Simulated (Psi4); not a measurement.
**C2H3F (SMILES C=CF) at HF/def2-TZVP**

Aim: the vertical ionisation energy of C2H3F at HF/def2-TZVP, from 2 runs. 

Program for the calculation: Psi4 1.11.

1 further run of the same task is left out (set aside as unsound or not needed).

**Experimental background.**

From NIST CCCBDB, for the gas: dipole moment 1.43 D.

The results are compared with them further down.

**1. The system as given**

C2H3F has 6 atoms, charge 0, and is taken as a singlet. SMILES: `C=CF`. The shape is that of a PBE0-D4/def2-TZVP optimisation.

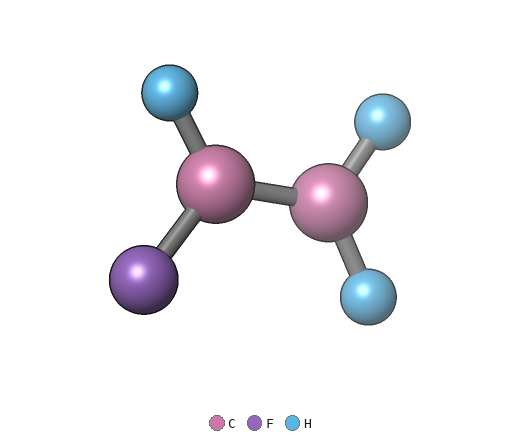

Viewed from a chosen angle; carbon pink, fluorine purple, hydrogen blue.

**2. Energy and forces at HF/def2-TZVP**

c2h3f_ase.py

```python
import numpy as np
from ase.calculators.psi4 import Psi4
from ase import Atoms

atoms = Atoms(['C', 'C', 'F', 'H', 'H', 'H'], positions=[
    [-0.536200, 0.076400, -0.442800],
    [0.490000, -0.016300, 0.376600],
    [0.966200, -1.192400, 0.795500],
    [-1.043900, -0.803300, -0.816600],
    [-0.880200, 1.054100, -0.749700],
    [1.046100, 0.817400, 0.790700],
])
calc = Psi4(atoms=atoms, method='hf', basis='def2-TZVP', memory='1600MB', num_threads=1, charge=0, multiplicity=1, label='c2h3f', reference='rhf')
calc.psi4.set_options({'puream': True, 'e_convergence': 1e-09, 'd_convergence': 1e-08, 'scf_type': 'pk'})
atoms.calc = calc

forces = atoms.get_forces()
print(f'energy: {atoms.get_potential_energy():.6f} eV')
print('forces / eV A^-1')
print(np.round(forces, 5))
```

Command:

```sh
$ python c2h3f_ase.py
```

c2h3f.dat:

```text
[...]
  Running in c1 symmetry.
[...]
  Nuclear repulsion =   67.793297819280994
[...]
  Multiplicity = 1
[...]
  Nalpha       = 12
  Nbeta        = 12
[...]
    Number of basis functions: 111
[...]
   @RHF iter   1:  -176.88996316158418   -6.73652e-01   3.33064e-03 DIIS/ADIIS
[...]
   @RHF iter  12:  -176.96153061619879   -2.04636e-12   2.28186e-09 DIIS
[...]
    Orbital Energies [Eh]
    ---------------------
    Doubly Occupied:
       1A    -26.306247     2A    -11.325120     3A    -11.232666
       4A     -1.627610     5A     -1.052453     6A     -0.837005
       7A     -0.739442     8A     -0.691589     9A     -0.684384
      10A     -0.588174    11A     -0.556863    12A     -0.385540
[...]
  @RHF Final Energy:  -176.96153061619879
   => Energetics <=
    Nuclear Repulsion Energy =             67.7932978192809941
    One-Electron Energy =                -377.4554702394930246
    Two-Electron Energy =                 132.7006418040132303
    Total Energy =                       -176.9615306161987860
[...]
 Multipole Moments:
 ------------------------------------------------------------------------------------
     Multipole            Electronic (a.u.)      Nuclear  (a.u.)        Total (a.u.)
 ------------------------------------------------------------------------------------
 L = 1.  Multiply by 2.5417464519 to convert [e a0] to [Debye]
 Dipole X            :          2.2330738           -2.4216048           -0.1885310
 Dipole Y            :         -2.4071493            2.9732680            0.5661187
 Dipole Z            :          1.8581452           -2.0273148           -0.1691697
 Magnitude           :                                                    0.6202038
[...]
  -Total Gradient:
     Atom            X                  Y                   Z
    ------   -----------------  -----------------  -----------------
       1       -0.007112797723     0.001160898913    -0.005699189174
       2        0.002491389266     0.003217047401     0.001848203385
       3        0.005446755657    -0.012366196185     0.004759464606
       4       -0.003317844879    -0.005695290478    -0.002439011594
       5       -0.002301470910     0.006326234320    -0.002044728056
       6        0.004793968590     0.007357306028     0.003575260832
[...]
```

On the terminal:

```text
energy: -4815.368521 eV
forces / eV A^-1
[[ 0.36575 -0.0597   0.29306]
 [-0.12811 -0.16543 -0.09504]
 [-0.28008  0.6359  -0.24474]
 [ 0.17061  0.29286  0.12542]
 [ 0.11835 -0.32531  0.10514]
 [-0.24652 -0.37833 -0.18385]]
```

It took 9.9 s on 1 thread of Intel Xeon Platinum 8375C at 2.90GHz (Ice Lake), shared host; peak memory 0.5 GiB.

**3. The doublet cation**

job.json

```json
{
 "schema_name": "qcschema_input",
 "schema_version": 1,
 "molecule": {
  "schema_name": "qcschema_molecule",
  "schema_version": 2,
  "symbols": ["C", "C", "F", "H", "H", "H"],
  "geometry": [-1.01327115, 0.14437508, -0.83677073, 0.9259658, -0.03080254, 0.71167086, 1.82585338, -2.25330943, 1.50327713, -1.9726851, -1.518017, -1.54315035, -1.66333693, 1.99196031, -1.41672768, 1.9768425, 1.54466213, 1.49420645],
  "molecular_charge": 1,
  "molecular_multiplicity": 2,
  "fix_symmetry": "c1",
  "fix_com": true,
  "fix_orientation": true
 },
 "driver": "gradient",
 "model": {
  "method": "hf",
  "basis": "def2-TZVP"
 },
 "keywords": {
  "reference": "uhf",
  "puream": true,
  "e_convergence": 1e-09,
  "d_convergence": 1e-08,
  "scf_type": "pk",
  "maxiter": 200
 }
}
```

Command:

```sh
$ psi4 --qcschema job.json -n 1 --memory 1600MB
```

stdout:

```text
[...]
  Running in c1 symmetry.
[...]
  Nuclear repulsion =   67.793297876399720
[...]
  Multiplicity = 2
[...]
  Nalpha       = 12
  Nbeta        = 11
[...]
    Number of basis functions: 111
[...]
   @UHF iter   1:  -176.56166139787450   -3.45350e-01   2.72596e-03 ADIIS/DIIS
[...]
   @UHF iter  15:  -176.62450636090890   -1.24203e-11   5.30803e-09 DIIS
[...]
   @S^2 Observed:                7.559137255E-01
[...]
    Orbital Energies [Eh]
    ---------------------
    Alpha Occupied:
       1A    -26.605133     2A    -11.680728     3A    -11.586130
       4A     -1.918346     5A     -1.420033     6A     -1.141384
       7A     -1.039144     8A     -0.995153     9A     -0.988650
      10A     -0.895169    11A     -0.859760    12A     -0.759854
    Alpha Virtual:
      13A     -0.163784    14A     -0.045182    15A     -0.026362
      16A     -0.007987    17A      0.015573    18A      0.061364
      19A      0.071398    20A      0.081088    21A      0.179523
      22A      0.184461    23A      0.190400    24A      0.246240
      25A      0.302855    26A      0.338126    27A      0.365836
[...]
  @UHF Final Energy:  -176.62450636090890
   => Energetics <=
    Nuclear Repulsion Energy =             67.7932978763997198
    One-Electron Energy =                -370.0425760510718192
    Two-Electron Energy =                 125.6247718137632035
    Total Energy =                       -176.6245063609088959
  UHF NO Occupations:
  HONO-2 :   10  A 1.9994355
  HONO-1 :   11  A 1.9986462
[...]
 Multipole Moments:
 ------------------------------------------------------------------------------------
     Multipole            Electronic (a.u.)      Nuclear  (a.u.)        Total (a.u.)
 ------------------------------------------------------------------------------------
 L = 1.  Multiply by 2.5417464519 to convert [e a0] to [Debye]
 Dipole X            :        -14.4577822           14.2496688           -0.2081134
 Dipole Y            :         18.1071242          -17.5797442            0.5273800
 Dipole Z            :        -11.5225667           11.3132234           -0.2093434
 Magnitude           :                                                    0.6043720
[...]
  -Total Gradient:
     Atom            X                  Y                   Z
    ------   -----------------  -----------------  -----------------
       1        0.072854520276     0.001344446299     0.057903175486
       2       -0.108556980405     0.062842449518    -0.088516102262
       3        0.035536642058    -0.068626001257     0.030615168508
       4       -0.001925603367    -0.002849535773    -0.001431308639
       5       -0.001220430348     0.003340900432    -0.001081893068
       6        0.003311851785     0.003947740781     0.002510959973
[...]
```

The result, in JSON:

```text
{
 "driver": "gradient",
 "model": {
  "method": "hf",
  "basis": "def2-TZVP"
 },
 "success": true,
 "return_result": [0.07285452027608194, 0.001344446299055631, 0.057903175486332455, -0.10855698040547758, 0.06284244951785362, -0.08851610226170767, 0.03553664205796431, -0.06862600125691515, 0.030615168508390772, -0.0019256033668109962, -0.0028495357729142468, -0.001431308638846468, -0.0012204303483250717, 0.0033409004322333957, -0.0010818930678653388, 0.0033118517854214824, 0.003947740780857634, 0.0025109599732043852],
 "properties": {
  "calcinfo_nbasis": 111,
  "calcinfo_nmo": 111,
  "calcinfo_nalpha": 12,
  "calcinfo_nbeta": 11,
  "calcinfo_natom": 6,
  "nuclear_repulsion_energy": 67.79329787639972,
  "return_energy": -176.6245063609089,
  "return_gradient": [0.07285452027608194, 0.001344446299055631, 0.057903175486332455, -0.10855698040547758, 0.06284244951785362, -0.08851610226170767, 0.03553664205796431, -0.06862600125691515, 0.030615168508390772, -0.0019256033668109962, -0.0028495357729142468, -0.001431308638846468, -0.0012204303483250717, 0.0033409004322333957, -0.0010818930678653388, 0.0033118517854214824, 0.003947740780857634, 0.0025109599732043852],
  "scf_one_electron_energy": -370.0425760510718,
  "scf_two_electron_energy": 125.6247718137632,
  "scf_dipole_moment": [-0.20811342128563481, 0.5273800283619607, -0.20934337718238538],
  "scf_total_energy": -176.6245063609089,
  "scf_total_gradient": [0.07285452027608194, 0.001344446299055631, 0.057903175486332455, -0.10855698040547758, 0.06284244951785362, -0.08851610226170767, 0.03553664205796431, -0.06862600125691515, 0.030615168508390772, -0.0019256033668109962, -0.0028495357729142468, -0.001431308638846468, -0.0012204303483250717, 0.0033409004322333957, -0.0010818930678653388, 0.0033118517854214824, 0.003947740780857634, 0.0025109599732043852],
  "scf_iterations": 15
 }
}
```

It took 11 s on 1 thread of Intel Xeon Platinum 8375C at 2.90GHz (Ice Lake), shared host; peak memory 0.48 GiB.

**4. Summary of results**

At HF/def2-TZVP:

| quantity | value |
| --- | --- |
| singlet C2H3F: total energy | -176.96153 Eh |
| singlet C2H3F: dipole moment | 1.58 D |
| singlet C2H3F: HOMO energy | -10.49 eV |
| singlet C2H3F: LUMO energy | 4.11 eV |
| singlet C2H3F: HOMO–LUMO gap | 14.60 eV |
| singlet C2H3F: largest force on an atom | 0.737 eV/Å |
| doublet cation: total energy | -176.62451 Eh |
| doublet cation: HOMO energy (highest over α and β) | -20.68 eV |
| doublet cation: LUMO energy (lowest over α and β) | -8.00 eV |
| doublet cation: ⟨S²⟩ | 0.756 |
| doublet cation: largest force on an atom | 7.894 eV/Å |
| vertical ionisation energy (to the doublet cation) | 9.171 eV |

Removing an electron at fixed nuclei costs 9.17 eV (885 kJ/mol). The largest force (singlet C2H3F) is 0.74 eV/Å: the shape isn't a stationary point for this species at this level. −ε(HOMO) before ionisation, 10.49 eV, is 1.32 eV above this ionisation energy. At HF/def2-TZVP: The measured dipole moment is 1.43 D (NIST CCCBDB); the computed value is 0.15 D (10 %) too high.
